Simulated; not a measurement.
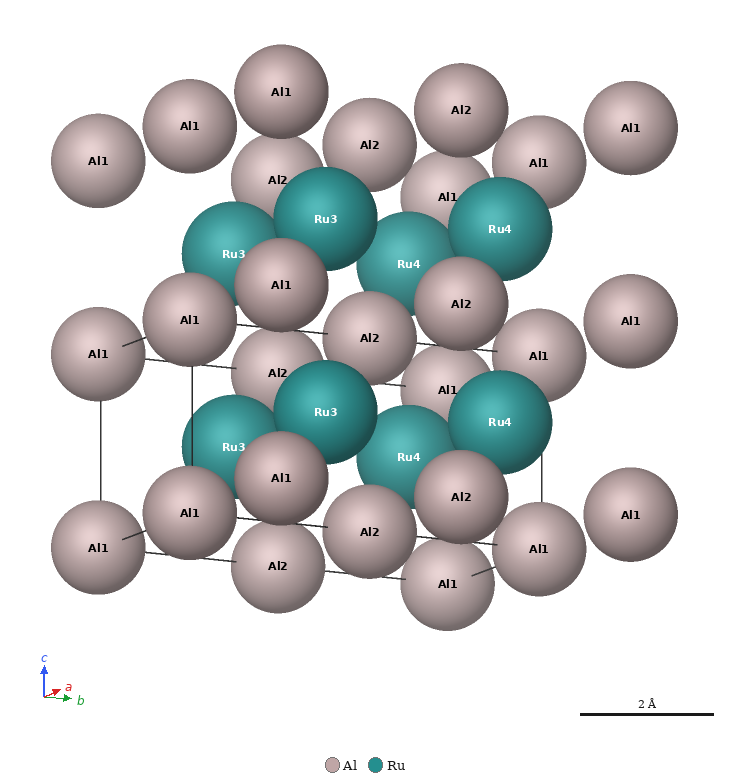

Fig. 1: The input geometry (spheres-only view of the cell of the calculation, set on other vectors, repeated 2 × 1 × 2, seen at an oblique angle; atoms are numbered from 1 in the order of the input). An atom can appear more than once, as a periodic image.

# Single-point calculation of AlRu

System: AlRu (Pmm2, 4 atoms in the cell).
Method: DFT PBEsol, scalar-relativistic, plane waves, PAW, PAW set soft_1, no spin polarisation.

The structure derives from an entry of the Crystallography Open Database. Figures and captions count atoms from 1; the log counts them from 0 in places.

**Input**
```yaml
crystal:
  lattice:
    - [2.9763250904, 0.0, 0.0]
    - [0.0, 2.9763250904, 0.0]
    - [0.0, 0.0, 5.9526501809]
  atoms:
    - { symbol: Al, position: [0.0, 0.0, -0.0073580672] }
    - { symbol: Al, position: [0.0, 0.0, 0.5073580672] }
    - { symbol: Ru, position: [0.4793033361, 0.5, 0.25] }
    - { symbol: Ru, position: [0.5206966639, 0.5, 0.75] }
basis:
  ecutwfc: 420
kpoints:
  mp_grid: { grid: [16, 16, 8] }
hamiltonian:
  xc: pbesol
  pseudopotentials: { kind: paw, paw: { folder: soft_1 } }
scf:
  occupations: { method: gaussian, width: 0.15 }
output:
  forces: true
  stress: true
  eigenvalues: true
  write_density: true
  write_potential: true
  elf: true
  volumetric_format: npy
```

Machine: 2 threads of Arm Neoverse N1, 98 GiB of memory available, shared host.

Launched with:
```bash
dft run input.yaml --threads 2 --pin off --max-ram 4096MiB --backend cpu --events-out ev --progress --plain --runs-dir out
```

**The program's output**
```
Warning: [file] the record states the generating functional pbe (its physics header spells it `PBE`), which answers neither for hamiltonian.xc's functional nor for the pbesol family's — results may be inconsistent (PPs are generated against a specific XC)
Warning: [file] the record states the generating functional pbe (its physics header spells it `PBE`), which answers neither for hamiltonian.xc's functional nor for the pbesol family's — results may be inconsistent (PPs are generated against a specific XC)
Engine: dft, aarch64-unknown-linux-gnu
Pseudopotentials: kind: paw
Pseudopotential: Al, paw, valence charge 3, recommended cutoff 420 eV (normal), [file]
Pseudopotential: Ru, paw, valence charge 16, recommended cutoff 420 eV (normal), [file]
Functional definition: PBEsol
  exchange = pbesol_x
  correlation = pbesol_c
Crystal: 4 atoms, lattice volume = 52.732 Å³
Basis set: ecut = 420 eV, 983 PW (Γ), exchange–correlation on 40×40×80 points (8 copies of the dense FFT grid, shifted against one another)
Bands: 23, of which v1, the nominal top of the filled ones, is band 19 counted from 1 (18 counted from 0)
Symmetry: 4 space group operations
Space group: Pmm2 (ITA 25), of the structure as read, at distance tolerance 3.7e-5 Å
k-points: 405 of 2048 (time reversal used)
Non-local potential: Al, projectors of the file, l = 0: 2, l = 1: 2, l = 2: 1
Non-local potential: Ru, projectors of the file, l = 0: 3, l = 1: 2, l = 2: 2, l = 3: 1
PAW form: soft (Blöchl's): semilocal exchange-correlation on the pseudo side does not see the compensation charge
PAW frozen core: Al, regenerated for the run's functional, and the local potential with it (the file was generated under x = pbe(κ = 0.804, μ = 0.2195149727645171), c = pbe(β = 0.06672455060314922))
PAW frozen core: Ru, regenerated for the run's functional, and the local potential with it (the file was generated under x = pbe(κ = 0.804, μ = 0.2195149727645171), c = pbe(β = 0.06672455060314922))
PAW one-centre angular grid: Al, 110 points (default); XC on 64 Gauss nodes
PAW one-centre angular grid: Ru, 590 points (default); XC on 64 Gauss nodes
Initial density: superposition of atomic densities (chi_scale 0.1, normalization cell, long waves kept (reshape's long-wave potential 0.00 eV rms))
Initial wavefunctions: pseudopotential atomic-orbital guess
Functional: x = pbesol(κ = 0.804, μ = 0.12345679012345678), c = pbesol(β = 0.046)
SCF iter   1: F=—  HF=-12686.742312 eV  |F-HF|=—  |Δ(HF+E_count)|=         —  Δρ=1.17e-1  dr2=8.93e0  ethr=3.10e-3  ⟨swp⟩=5.4  Hψ=39112  notcnv=0
preconditioner: auto → Kerker (q_TF=auto, 2.583 Å⁻¹)  [metal: Δε(μ)=0.007 eV  Ē_g=6.241 eV  σ=0.150 eV  W_gap=0.03  n_scr=16 (ndim 8)  ℏωp=24.0 eV  f_vac=0.000  D(μ)=2.92/eV (n_scr^D=28)]
SCF iter   2: F=—  HF=-12684.972227 eV  |F-HF|=—  |Δ(HF+E_count)|=    1.77e0  Δρ=4.79e-2  dr2=1.43e0  ethr=3.10e-3  ⟨swp⟩=2.1  Hψ=19601  notcnv=0  defer=46
SCF iter   3: F=—  HF=-12684.665840 eV  |F-HF|=—  |Δ(HF+E_count)|=   3.06e-1  Δρ=9.81e-3  dr2=4.22e-2  ethr=3.10e-3  ⟨swp⟩=2.0  Hψ=14466  notcnv=0  defer=46
SCF iter   4: F=—  HF=-12684.658692 eV  |F-HF|=—  |Δ(HF+E_count)|=   7.15e-3  Δρ=2.00e-3  dr2=3.13e-3  ethr=1.11e-4  ⟨swp⟩=2.2  Hψ=16348  notcnv=0  defer=46
SCF iter   5: F=—  HF=-12684.657766 eV  |F-HF|=—  |Δ(HF+E_count)|=   9.26e-4  Δρ=5.98e-4  dr2=2.48e-4  ethr=8.25e-6  ⟨swp⟩=2.8  Hψ=16429  notcnv=0  defer=46
SCF iter   6: F=—  HF=-12684.657708 eV  |F-HF|=—  |Δ(HF+E_count)|=   5.86e-5  Δρ=1.01e-4  dr2=7.89e-6  ethr=6.53e-7  ⟨swp⟩=2.1  Hψ=12722  notcnv=0  defer=46
SCF iter   7: F=—  HF=-12684.657725 eV  |F-HF|=—  |Δ(HF+E_count)|=   1.79e-5  Δρ=1.33e-5  dr2=7.62e-8  ethr=2.63e-10  ⟨swp⟩=7.4  Hψ=64322  notcnv=0
SCF iter   8: F=-12684.657725 eV  HF=-12684.657725 eV  |F-HF|=6.10e-9  |Δ(HF+E_count)|=   2.28e-8  Δρ=3.22e-6  dr2=7.91e-9  ethr=2.01e-10  ⟨swp⟩=4.9  Hψ=53157  notcnv=0
SCF 1 converged in 8 iterations: F = -12684.657725 eV  dr2 = 7.91e-9
  greatest PAW one-centre occupation: 1.000 electrons in one spin orbital (limit 2), on the Ru atom at site 3 (counted from 0), in its partial waves of l = 0
```

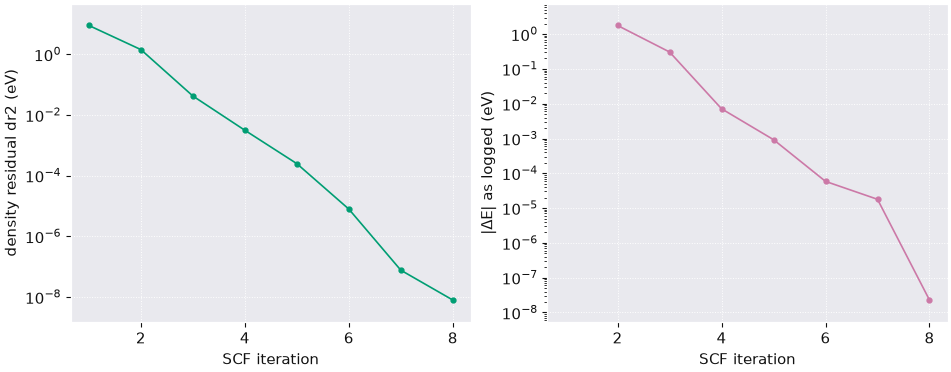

Fig. 2: Convergence of the self-consistent field: density residual dr2 and size of the energy change against the SCF iteration. The residual falls at every step.

```
SCF converged after 8 iterations
Free energy (F): -12684.657725 eV
Harris-Foulkes:  -12684.657725 eV  (|F-HF|=6.10e-9)
Internal energy: -12684.620600 eV  (E = F + TS)
E sigma→0 (E₀):  -12684.639163 eV
Entropy (-TS):   -0.037125 eV (-9.281 meV/atom)
Fermi energy:    16.193095 eV
--- Per-component energies (eV) ---
  E_band       = -237.516697
  E_kinetic    = 977.649490
  E_local      = -3596.527973  (includes V_loc(G=0)·N_el)
  E_nonlocal   = 855.183666
  E_hartree    = 1302.608356
  E_xc         = -417.028189
  E_vxc        = -492.946580  (∫ρ·V_xc dr)
  E_paw        = -7797.342016  (= ΣΔE_a)
  E_vpaw       = -586.088122  (= ΣTr[D̂ρ^β])
  E_aug_tail   = 0.001277  (compensation charges beyond the density's cutoff)
  E_ewald      = -4009.710082
  E_core_change = 0.544872  (= ΣΔE_core)
  E_smearing   = -0.037125  (= −TS)
  E_closure    = -0.000000  (closes the sum)
  Σ components = -12684.657725   (vs F -12684.657725, Δ=0.00e0)
--- Forces (eV/Å), atoms counted from 1 ---
  atom   1  Al     0.06656964    -0.00000000     0.50069344
  atom   2  Al     0.06656964     0.00000000    -0.50069344
  atom   3  Ru     0.54570617     0.00000000     0.00000000
  atom   4  Ru    -0.67884525     0.00000000     0.00000000
  max |Σ_I F_I| component: 2.14e-7 eV/Å
--- Stress (GPa, compression-positive) ---
        0.382265       0.000000       0.000000
        0.000000       0.554000       0.000000
        0.000000       0.000000       0.676672
  P = ⅓ Tr σ = 0.5376 GPa (5.376 kbar)
--- Band table (eV; the first three rows and the last of 405) ---
  k-point 0: bands = ["-55.5504", "-55.5301", "-25.7355", "-25.5187", "-25.5149", "-25.5146", "-25.4989", "-25.4956", "6.4141", "10.2468", "10.6795", "12.4868", "12.5198", "13.3143", "14.5439", "14.5727", "16.3394", "16.3527", "16.3636", "16.6458", "18.4857", "22.3180", "22.3278"]
  k-point 1: bands = ["-55.5499", "-55.5307", "-25.7272", "-25.5232", "-25.5181", "-25.5143", "-25.4995", "-25.4962", "6.4896", "9.6416", "11.2586", "12.5128", "12.5470", "13.2792", "14.5962", "14.6254", "16.2439", "16.2661", "16.3607", "16.6371", "18.4963", "21.9496", "22.4717"]
  k-point 2: bands = ["-55.5485", "-55.5321", "-25.7036", "-25.5475", "-25.5162", "-25.5124", "-25.5014", "-25.4979", "6.7129", "8.8928", "11.9043", "12.5865", "12.6153", "13.1831", "14.7494", "14.7786", "15.9952", "16.0095", "16.3826", "16.6137", "18.5721", "21.0967", "22.8768"]
  k-point 404: bands = ["-55.5131", "-55.5012", "-25.7067", "-25.7031", "-25.6958", "-25.6924", "-25.5812", "-25.5792", "10.4750", "10.8455", "12.3442", "12.3620", "12.4503", "12.4672", "14.7698", "14.8089", "17.7615", "17.8156", "17.9001", "17.9361", "18.1959", "18.2338", "20.8419"]
```

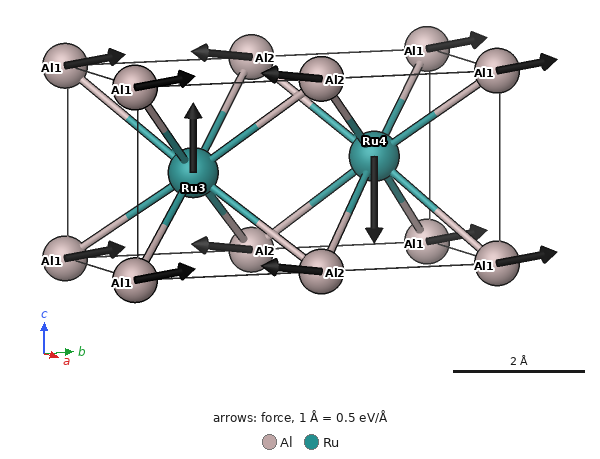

Fig. 3: Forces on the atoms as black arrows (ball-and-stick view of the cell of the calculation, set on other vectors, seen slightly off an axis; atoms are numbered from 1 in the order of the input). The largest act on Ru4 (0.68 eV/Å); Ru3 (0.55 eV/Å); Al1, Al2 (0.51 eV/Å). The geometry is not a stationary point of this energy.

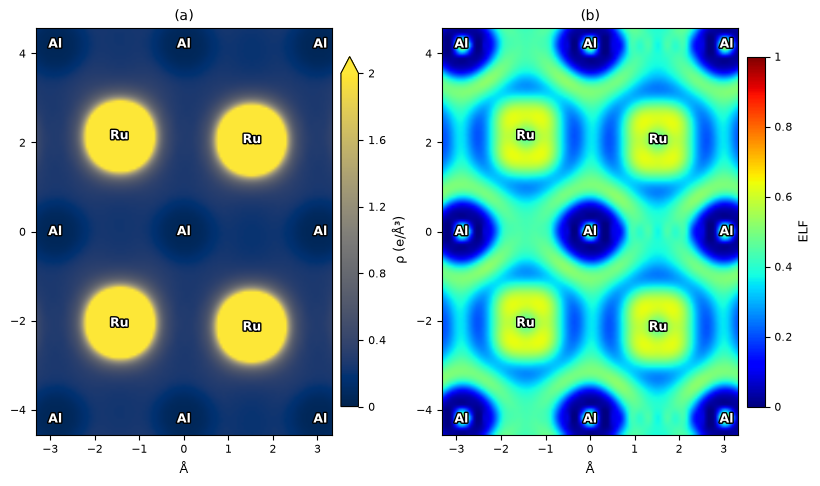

Fig. 4: (a) valence electron density; (b) ELF on the (101̄) plane of the conventional cell. Al–Ru (2.52 Å): the density is about 0.41 e/Å³ at the midpoint; the ELF is about 0.40 at the midpoint (no shared electron pair). Al–Ru (2.57 Å): the density is about 0.37 e/Å³ at the midpoint; the ELF is about 0.40 at the midpoint; no localised pair between them. Al–Ru (2.64 Å): the density is about 0.33 e/Å³ at the midpoint; the ELF is about 0.35 at the midpoint (no localised pair between them). Away from the nuclei the density in this plane falls to 0.2 e/Å³ at its lowest. The strong features right at Ru lie inside the PAW spheres (semicore, d or f shells) and say nothing about bonding. The fields are those of the smooth PAW valence density.

**Summary**

```csv
quantity,value
outcome,converged
space group (tolerance 0.01 Å),Pmm2 (25)
electrons treated,38
free energy,−12684.6577 eV
Fermi energy,16.193 eV
gap on the k-point mesh,none (metallic)
pressure,0.54 GPa
largest force (length of the vector),0.679 eV/Å
wall time,60 s (CPU time 2 min)
peak memory,0.67 GiB
```

**Notes**

The program warns: the PAW datasets were made with another functional.
